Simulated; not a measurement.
# HfFe₂: crystal structure

HfFe₂ in the cubic space group Fd3̄m; a = 7.032 Å. The picture shows the structure after relaxing cell and atoms with r²SCAN.

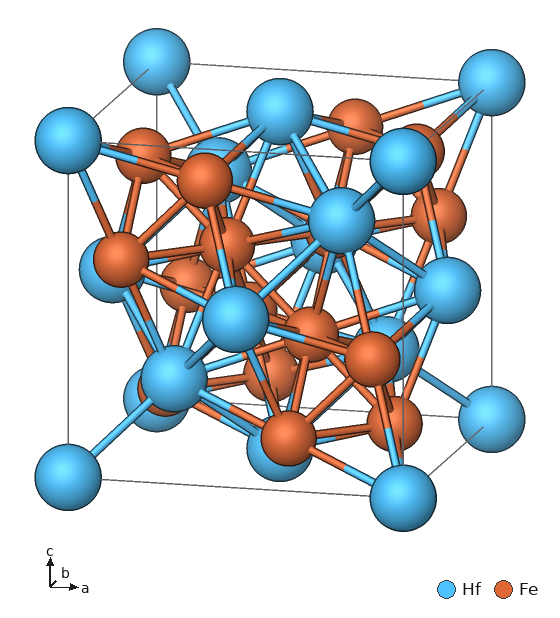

Thin lines mark the conventional cell.

Around each Hf lie twelve Fe and four Hf, twelve at 2.92 Å and four at 3.05 Å. Around each Fe lie six Fe and six Hf, at the corners of a distorted icosahedron, six at 2.49 Å and six at 2.92 Å.

The conventional cell holds 8 formula units in 347.8 Å³, which makes a density of 11.08 g/cm³. The run says nothing on whether this crystal structure is the stable one.

The run (cell relaxation, r2SCAN, spin-polarised, HfFe2, 6 atoms, k-mesh 10×10×10, cutoff 500 eV) took 2.3 min on 4 threads of Arm Neoverse V1, shared host.
